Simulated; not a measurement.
# LiF (Fm-3m): Li_i (8-fold void), q = −1, part 2 of 2

One charge state (−1) of a self-interstitial in LiF (Fm-3m), run in a cell of 54 host atoms with 1 Li put in.

Plane-wave PAW DFT, PBEsol and HSE06; relaxation and single points of a defect supercell at fixed charge in a uniform background.

So far: The starting structure; Geometry, PBEsol.

## 3. Relaxation, HSE06

Level of this step: plane-wave PAW DFT, HSE06; relaxation of all atoms of a supercell at fixed charge in a uniform background; PAW set soft_1.

A change of functional changes the forces, most of all where a carrier localises, so the structure is relaxed again under HSE06.

The sampling is now the zone centre alone.

qm1.hrelax/input.yaml

```yaml
crystal:
  checkpoint: "../qm1.relax.run"
  host: checkpoint
total_charge: -1
basis:
  ecutwfc: 420
  xc_grid: 2
hamiltonian:
  xc: hse06
  pseudopotentials: { kind: paw, paw: { folder: soft_1 } }
kpoints:
  mp_grid: { grid: [1, 1, 1] }
scf:
  occupations: { method: fixed }
  max_iter: 80
output:
  forces: true
  charged_corrections:
    epsilon: 2.09
    static_epsilon: 9.46
    defect_position: [0.083333, 0.75, 0.75]
relax:
  f_tol: 0.03
  max_steps: 40
  escape_saddle: false
checkpoint:
  read: "../qm1.relax.run"
  write: "../qm1.hrelax.run"
  compress: false
  write_wavefunctions: true
  write_every: 100000
```

Launch:

```
$ dft run input.yaml --threads 8 --pin off --max-ram 18841MiB --backend cpu --events-out ev --progress --plain --runs-dir out
```

Numbers of over 12 decimals in the logs are rounded to 6 here.

Output:

```text
[...]
Warning: checkpoint.read: hamiltonian.xc differs: saved pbesol, current hse06; the SCF iterates under this deck's functional from the saved state
crystal.checkpoint: the structure is that of <dir>, a `relax` run, at its step 17: its result, under pbesol at a charge of -1 e; 55 atoms read, 0 with a starting moment; this deck's functional is hse06; crystal.structure_sha256 for this input is
exact exchange: scf.exx.singularity resolves to wigner_seitz, which cuts the screened interaction at the faces of the exchange supercell's Wigner-Seitz cell, so that each pair interacts once, at the shortest of its separations (the periodic images that this [...]
[...]
davidson cushion auto → on  (no smearing: the cushion is to keep the highest requested band from converging to the state above it; pin scf.eigensolver.cushion to override)
Crystal: 55 atoms, lattice volume = 434.138 Å³
Basis set: ecut = 420 eV, 8441 PW (Γ), exchange–correlation on 120×120×120 points (8 copies of the dense FFT grid, shifted against one another)
Bands: 192, of which v1, the nominal top of the filled ones, is band 137 counted from 1 (136 counted from 0)
Symmetry: 1 space group operations
[...]
k-points: 1
[...]
iter 1 solved again at ethr=2.20e-4 eV; its pass at ethr=1.00e-1 eV (dr2=6.02e-1 eV) is discarded
[...]
SCF iter   7: F=-27625.780841 eV  HF=-27625.780841 eV  |F-HF|=3.84e-8  |Δ(HF+E_count)|=   2.43e-7  Δρ=6.34e-6  dr2=8.95e-8  ethr=1.57e-9  ⟨swp⟩=4.0  Hψ=517  notcnv=0
SCF 1 converged in 7 iterations: F = -27625.780841 eV  dr2 = 8.95e-8
[...]
Exchange kernel: α = 0.2500, screened, ω = 0.2079 Å⁻¹, Wigner–Seitz truncation, v(0) = 756.1773 eV·Å³, q-mesh 1×1×1, nearest image of the exchange supercell L = 8.50 Å, pair-density grid 36×36×36, without the augmentation charges, whose exchange is taken in [...]
Frozen-core exchange: fock
[...]
SCF iter   6: F=-27624.498252 eV  HF=-27624.498286 eV  |F-HF|=3.39e-5  |Δ(HF+E_count)|=   1.25e-4  Δρ=7.13e-5  dr2=2.29e-5  ethr=1.58e-7  ⟨swp⟩=4.0  Hψ=523  notcnv=0
SCF 2 stopped early in 6 iterations: F = -27624.498252 eV  dr2 = 2.29e-5
  Residual-converged pass: ⟨swp⟩=4.0  Hψ=525  notcnv=0  max |occ|·‖R‖ = 6.1e-6 eV (tolerance 6.7e-6 eV)  dr2=2.32e-5  dr2_onsite=1.38e-6  max |Δocc| = 0.0e0
hybrid outer 1: dexx = +7.207e-2 eV, tail = 1.66e-4 eV
SCF iter   1: F=—  HF=-27624.500148 eV  |F-HF|=—  |Δ(HF+E_count)|=         —  Δρ=4.80e-5  dr2=8.81e-6  ethr=3.04e-7  ⟨swp⟩=4.0  Hψ=458  notcnv=0
[...]
SCF iter   4: F=-27624.500152 eV  HF=-27624.500152 eV  |F-HF|=5.22e-8  |Δ(HF+E_count)|=   3.70e-7  Δρ=5.02e-6  dr2=8.18e-8  ethr=1.89e-10  ⟨swp⟩=4.0  Hψ=567  notcnv=0
SCF 3 converged in 4 iterations: F = -27624.500152 eV  dr2 = 8.18e-8
[...]
hybrid outer 2: dexx = +4.248e-6 eV, tail = 2.06e-7 eV, Δε = 2.85e-3 eV (about 1.08e-4 eV left of the loop's levels), ΔF = 4.65e-3 eV/Å (tail 2.06e-3)
relax step   1: F+E_penalty+E_count = -27624.50015288 eV  Δ(F+E_penalty+E_count) = +0.000e0 eV  max|allowed force component| = 1.224e-1 eV/Å  Δτ_max = 0.0000 Å  (17 SCF iters, accepted)
[...]
relax step   2: F+E_penalty+E_count = -27624.50726253 eV  Δ(F+E_penalty+E_count) = -7.110e-3 eV  max|allowed force component| = 7.028e-2 eV/Å  Δτ_max = 0.0085 Å  (10 SCF iters, dr2 threshold 9.36e-7 eV, accepted)
[...]
relax step   3: F+E_penalty+E_count = -27624.51285227 eV  Δ(F+E_penalty+E_count) = -5.590e-3 eV  max|allowed force component| = 1.813e-2 eV/Å  Δτ_max = 0.0148 Å  (11 SCF iters, accepted)
hybrid SCF converged: 2 outer / 11 inner (+0 warm-up), last move |dexx| = 4.80e-6 eV, tail = 1.44e-7 eV
Stability not checked: this state was not tested for a lower state beside it, because the functional holds exact exchange (a hybrid, or Hartree-Fock), whose exchange loop this test does not read (fock_operator; see scf.lower_state_search)
Free energy (F): -27624.512852 eV
[...]
Internal energy: -27624.512852 eV  (E = F + TS)
E sigma→0 (E₀):  -27624.512852 eV
Fermi energy:    9.139492 eV
[...]
--- Forces (eV/Å), atoms counted from 1 ---
  atom   1  Li    -0.00074814    -0.00216504    -0.00217982
  atom   2  F      0.00502138     0.00249979     0.00256399
  [... 2 atoms left out ...]
  atom   5  Li     0.00537166    -0.00108468     0.00545850
  [... 6 atoms left out ...]
  atom  12  F      0.00432840    -0.01789599     0.00506697
  atom  13  Li     0.00533298     0.00542050    -0.00095241
  [... 2 atoms left out ...]
  atom  16  F      0.00430866     0.00541523    -0.01771534
  atom  17  Li     0.01565931     0.01545528     0.01572344
  atom  18  F      0.01139108     0.01233928     0.01230875
  [... 16 atoms left out ...]
  atom  35  Li     0.00010806     0.00497096     0.00534656
  [... 13 atoms left out ...]
  atom  49  Li    -0.00114279    -0.00024231     0.00082400
  [... 4 atoms left out ...]
  atom  54  F     -0.01734724     0.00560275     0.00554844
  atom  55  Li    -0.01468846    -0.01608892    -0.01616352
  max |Σ_I F_I| component: 2.23e-4 eV/Å
--- Charged-cell corrections in eV (Makov–Payne, q = -1.000 e, ε = 9.460) ---
[...]
E_corr1          = +0.290309  (monopole, q²α_M/2εL)
[...]
--- Band table (eV) ---
[...]
guard bands above this table: 18 of the run's 192 bands. The solve was not asked for them (output.publish_guard_bands: true or output.eigenvalues: true publishes all)
--- Relaxed structure (3 steps of the walk, 3 accepted, 0 SCFs on fresh bases) ---
  F+E_penalty+E_count = -27624.51285227 eV   max|allowed force component| = 1.813e-2 eV/Å
  atoms:
    - { symbol: Li, position: [0.002203, 0.003272, 0.003124] }
    - { symbol: F, position: [0.169936, 0.167595, 0.167442] }
    [... 2 atoms left out ...]
    - { symbol: Li, position: [-0.001038, 0.022668, 0.664606] }
    [... 6 atoms left out ...]
    - { symbol: F, position: [0.193118, 0.507225, 0.859286] }
    - { symbol: Li, position: [-0.001042, 0.664750, 0.022521] }
    [... 2 atoms left out ...]
    - { symbol: F, position: [0.193095, 0.859450, 0.507056] }
    - { symbol: Li, position: [-0.049559, 0.615817, 0.615684] }
    - { symbol: F, position: [0.173230, 0.839296, 0.839140] }
    [... 16 atoms left out ...]
    - { symbol: Li, position: [0.357046, 0.664545, 0.664414] }
    [... 13 atoms left out ...]
    - { symbol: Li, position: [0.680519, 0.667752, -0.010714] }
    [... 4 atoms left out ...]
    - { symbol: F, position: [0.841026, 0.858853, 0.858696] }
    - { symbol: Li, position: [0.054259, 0.719616, 0.719461] }
```

Run time: 33 s. Hardware: 8 threads of Arm Neoverse V2, shared host; peak memory 0.99 GiB; 4 min of CPU time.

Relaxation path:

```tsv
step	energy less that of the first step (eV)	largest force component (eV/Å)
1	0.0000	0.1224
2	-0.0071	0.0703
3	-0.0127	0.0181
```

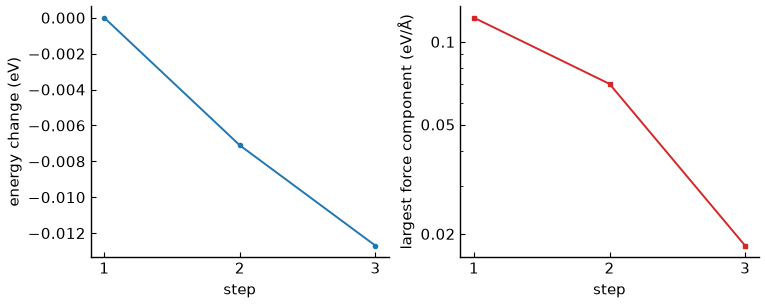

Energy and largest force along the relaxation.

The atoms that moved most (Å):

```tsv
atom	dx	dy	dz	length
F18	0.013	0.013	0.013	0.023
F46	-0.013	-0.013	-0.013	0.022
F54	0.013	0.012	0.012	0.021
F16	0.012	0.011	0.012	0.020
F52	-0.012	-0.012	-0.011	0.020
F48	-0.012	-0.011	-0.012	0.020
F10	-0.012	-0.012	-0.011	0.020
F12	0.012	0.012	0.011	0.020
```

The largest force component ends at 0.0181 eV/Å, within the tolerance of 0.03 eV/Å. The energy fell by 0.01 eV.

Neighbours of Li55 at the end:

```tsv
atom	distance (Å)
F16	1.786
F12	1.786
F54	1.788
Li17	2.161
Li35	2.207
Li5	2.209
Li13	2.209
F18	2.487
```

## 4. Levels and charges at this geometry

This run also reports how far each state near the gap is spread.

qm1.hyb/input.yaml

```yaml
crystal:
  checkpoint: "../qm1.hrelax.run"
  host: checkpoint
total_charge: -1
basis:
  ecutwfc: 420
  xc_grid: 2
hamiltonian:
  xc: hse06
  pseudopotentials: { kind: paw, paw: { folder: soft_1 } }
kpoints:
  mp_grid: { grid: [1, 1, 1] }
scf:
  occupations: { method: fixed }
  max_iter: 80
output:
  forces: true
  charged_corrections:
    epsilon: 2.09
    static_epsilon: 9.46
    defect_position: [0.083333, 0.75, 0.75]
  eigenvalues: true
  eigenstates: { localisation: true }
  populations: true
checkpoint:
  read: "../qm1.hrelax.run"
  write: "../qm1.hyb.run"
  compress: false
  write_wavefunctions: false
  write_every: 100000
```

Output:

```text
[...]
Crystal: 55 atoms, lattice volume = 434.138 Å³
Basis set: ecut = 420 eV, 8441 PW (Γ), exchange–correlation on 120×120×120 points (8 copies of the dense FFT grid, shifted against one another)
Bands: 192, of which v1, the nominal top of the filled ones, is band 137 counted from 1 (136 counted from 0)
Symmetry: 1 space group operations
[...]
k-points: 1
[...]
Stability of the state it starts from, as read at its close in the unpolarized treatment: not read, because the functional holds exact exchange (a hybrid, or Hartree-Fock), whose exchange loop this test does not read (fock_operator)
[...]
Frozen-core exchange: fock
[...]
SCF iter   2: F=-27624.512852 eV  HF=-27624.512852 eV  |F-HF|=2.73e-8  |Δ(HF+E_count)|=   1.59e-8  Δρ=2.28e-6  dr2=3.25e-8  ethr=3.23e-11  ⟨swp⟩=5.0  Hψ=533  notcnv=0
SCF 1 converged in 2 iterations: F = -27624.512852 eV  dr2 = 3.25e-8
[...]
atom  49  Li    -0.00115785    -0.00022652     0.00083586
  [... 4 atoms left out ...]
  atom  54  F     -0.01667683     0.00637554     0.00639376
  atom  55  Li    -0.01474524    -0.01600666    -0.01613725
  max |Σ_I F_I| component: 1.58e-5 eV/Å
--- Charged-cell corrections in eV (Makov–Payne, q = -1.000 e, ε = 2.090 of the electrons, 9.460 with the ions) ---
[...]
E_corr1          = +1.314032  (monopole, q²α_M/2εL)
  F Makov-Payne    = n/a  (the rows are of the electrons' constant alone; dft place-levels tells what screens the charge)
[...]
--- Band table (eV) ---
[...]
--- Löwdin populations: 55 sites ---
  site symbol       q [e]
     0     Li      2.2136
     1      F      7.7476
  [... 2 atoms left out ...]
     4     Li      2.2232
  [... 6 atoms left out ...]
    11      F      7.7607
    12     Li      2.2232
  [... 2 atoms left out ...]
    15      F      7.7607
    16     Li      2.6599
    17      F      7.7464
  [... 16 atoms left out ...]
    34     Li      2.2234
  [... 13 atoms left out ...]
    48     Li      2.2551
  [... 4 atoms left out ...]
    53      F      7.7604
    54     Li      2.6598
  spilling = 0.005719 (of n_electrons = 274.000000)
[key lines of the parts left out:]
Free energy (F): -27624.512852 eV
Fermi energy:    9.139513 eV
```

Elapsed: 12 s, on 8 threads; peak memory 1 GiB; 78 s of CPU time.

States next to the filling edge at the first k-point, on the run's own zero (eigenstates.tsv). The participation number counts the atoms that a state is spread over, of 55; bands count from 0.

```tsv
spin	band	energy (eV)	occupation	participation	largest share on	share
both	131	-0.481	2.00	17.4	F30	0.10
both	132	-0.426	2.00	14.2	F10	0.11
both	133	-0.386	2.00	11.0	F54	0.17
both	134	-0.385	2.00	11.0	F12	0.13
both	135	-0.285	2.00	16.0	F10	0.11
both	136	9.139	2.00	10.9	Li17	0.19
both	137	11.381	0.00	45.1	F20	0.05
both	138	11.745	0.00	21.3	Li3	0.09
both	139	11.745	0.00	21.3	Li33	0.09
both	140	12.496	0.00	42.2	F18	0.05
both	141	12.576	0.00	41.8	F38	0.04
```

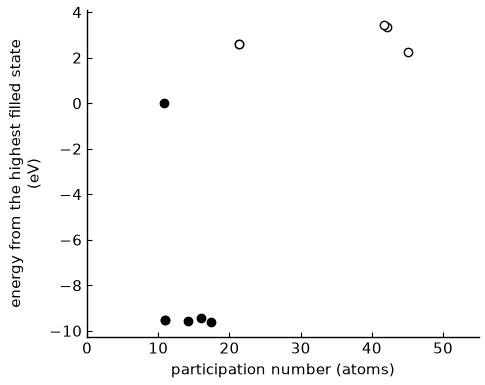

States next to the filling edge at the first k-point: energy against spread. Filled marks are occupied, open marks empty.

Under HSE06 at the zone centre alone, the highest filled state is spread over 11 of 55 atoms, and the lowest empty one, 2.24 eV above it, is spread over 45 of 55 atoms.

Löwdin populations of the atoms near the centre, and their excess over far atoms of the same element, which can also hold differences between inequivalent host sites (the log counts sites from 0):

```tsv
atom	distance from the centre (Å)	electrons	excess
Li55	0.62	2.660	0.444
F54	1.73	7.760	0.010
F12	1.74	7.761	0.011
F16	1.74	7.761	0.011
F18	1.86	7.746	-0.004
Li13	1.89	2.223	0.008
Li5	1.89	2.223	0.008
Li35	1.90	2.223	0.008
```

## 5. Single point

The energy is taken again at one point at (¼, ¼, ¼), on the same structure.

The sampling is now one point at (¼, ¼, ¼).

qm1.hybq/input.yaml, as its differences from qm1.hyb/input.yaml of step 4:

```diff
@@ -11,3 +11,3 @@
 kpoints:
-  mp_grid: { grid: [1, 1, 1] }
+  mp_grid: { grid: [1, 1, 1], shift: [0.25, 0.25, 0.25] }
 scf:
@@ -22,7 +22,5 @@
   eigenvalues: true
-  eigenstates: { localisation: true }
-  populations: true
 checkpoint:
   read: "../qm1.hrelax.run"
-  write: "../qm1.hyb.run"
+  write: "../qm1.hybq.run"
   compress: false
```

Output:

```text
[...]
Warning: kpoints.mp_grid.shift: disabling space-group detection — at a shift other than 0 and half a step a hybrid functional's run that is held to the crystal's symmetry can end above its lowest state, and by default nothing tells of it, so the full k-mesh [...]
[...]
Crystal: 55 atoms, lattice volume = 434.138 Å³
Basis set: ecut = 420 eV, 8441 PW (Γ), exchange–correlation on 120×120×120 points (8 copies of the dense FFT grid, shifted against one another)
Bands: 192, of which v1, the nominal top of the filled ones, is band 137 counted from 1 (136 counted from 0)
Symmetry: 1 space group operations
k-points: 1
[...]
SCF iter   5: F=-27625.902481 eV  HF=-27625.902501 eV  |F-HF|=2.00e-5  |Δ(HF+E_count)|=   4.02e-4  Δρ=1.74e-4  dr2=9.12e-5  ethr=3.43e-8  ⟨swp⟩=4.0  Hψ=905  notcnv=0
SCF 1 stopped early in 5 iterations: F = -27625.902481 eV  dr2 = 9.12e-5
[...]
Frozen-core exchange: fock
[...]
E sigma→0 (E₀):  -27624.635359 eV
Fermi energy:    9.249566 eV
[...]
--- Forces (eV/Å), atoms counted from 1 ---
  atom   1  Li    -0.00229660     0.00140037     0.00139693
  atom   2  F      0.01189342     0.00516699     0.00520068
  [... 2 atoms left out ...]
  atom   5  Li    -0.01779222    -0.00194968    -0.01751197
  [... 6 atoms left out ...]
  atom  12  F      0.02064697     0.04928204     0.02101603
  atom  13  Li    -0.01787946    -0.01757522    -0.00183940
  [... 2 atoms left out ...]
  atom  16  F      0.02056154     0.02125786     0.04933709
  atom  17  Li     0.02519951     0.02575495     0.02590040
  atom  18  F      0.01168382     0.01280134     0.01276931
  [... 16 atoms left out ...]
  atom  35  Li    -0.00089222    -0.01848510    -0.01812772
  [... 13 atoms left out ...]
  atom  49  Li    -0.02013692    -0.00016304     0.01978845
  [... 4 atoms left out ...]
  atom  54  F      0.04917236     0.02111131     0.02113384
  atom  55  Li    -0.02512926    -0.02579787    -0.02600531
  max |Σ_I F_I| component: 5.91e-5 eV/Å
[...]
E_corr1          = +1.314032  (monopole, q²α_M/2εL)
[...]
--- Band table (eV) ---
[...]
[key lines of the parts left out:]
Free energy (F): -27624.635359 eV
```

Elapsed: 32 s, on 8 threads; peak memory 1.2 GiB.

Under HSE06 at one point at (¼, ¼, ¼) the largest force component on this structure is 0.05 eV/Å. Filled and empty levels lie 2.30 eV apart.

From the caveats of place-levels on the HSE06 run of this state at one point at (¼, ¼, ¼), each cut to its opening words:

- charge −1: how wide its charge is, is not read beside other atoms or cores, and a band state would take no correction
- charge −1: its alignment with the host at atomic sites is doubtful: a part of the defect, Li at [0.9504, 0.6158, 0.6157], stands 2.79 Å off the defect's place or the [...]
- charge −1: its alignment with the host at atomic sites is doubtful: the mean over the far sites moves by -0.0833 eV from their farther parts to their nearer, more than [...]
- charge −1: its displacements don't fall off away from the defect: farther atoms stand 0.033 Å off the host's places

## 6. Results

```yaml
charge: −1
total_moment: none, the run has no spin polarisation
energy_gained_in_the_first_finished_relaxation_of_this_state_as_set_up: 3.11 eV, from the start as set up
largest_displacement_from_the_places_given_at_the_start_hse06: 1.06 Å, counted against the far atoms
neighbours_of_li55_hse06: F 1.79, F 1.79, F 1.79, Li 2.16, Li 2.21, Li 2.21, Li 2.21 Å
correction_by_place_levels_image_charge_and_alignment_hse06: 0.17 eV
highest_filled_state_at_the_first_k_point: spread over 11 of 55 atoms
lowest_empty_state_at_the_first_k_point: 2.24 eV above it, spread over 45 of 55 atoms
```

At charge −1 the cell relaxes by 3.11 eV from its start (a figure that depends in part on that start) in its first finished relaxation; after the last one (HSE06) atoms stand up to 1.06 Å from the places given at the start; at the first k-point the highest filled state is spread over 11 of 55 atoms and the lowest empty one lies 2.24 eV above it. place-levels (HSE06) holds charge −1 at 0 μB, and puts (0/−1) at 10.33 eV (no change of the lowest state) above the valence top, with a gap of 11.55 eV. The energy fell by 3.113 eV from the randomly displaced start; against the sites as typed, Li17 ends farthest off, by 1.04 Å, once the mean shift is taken out. Li55 ends 0.64 Å from where it was put, so the defect's name tells the start alone. Under HSE06, from the first step to the last the energy fell by 0.013 eV, and the largest move was 0.023 Å (F18 and 1 other atom alike). Limits: one k-point off the zone centre stands for the whole zone; the images are only 8.5 Å apart.

[Logs are printed without paths, hosts, clocks, repeated set-up lines and the standing remarks that a program may print on its own settings, such as how far it seeks lower states.]

[Hosts, paths, dates, database ids (printed as entryN), source tags and the programs' standing remarks are cut or masked in the printed files.]

[A defect's name tells the site on which it was built; relaxed atoms can leave that site.]

[For some hosts the program warned that the k-mesh of the response run may be too coarse for force constants and the static dielectric constant; such warnings are not shown here.]
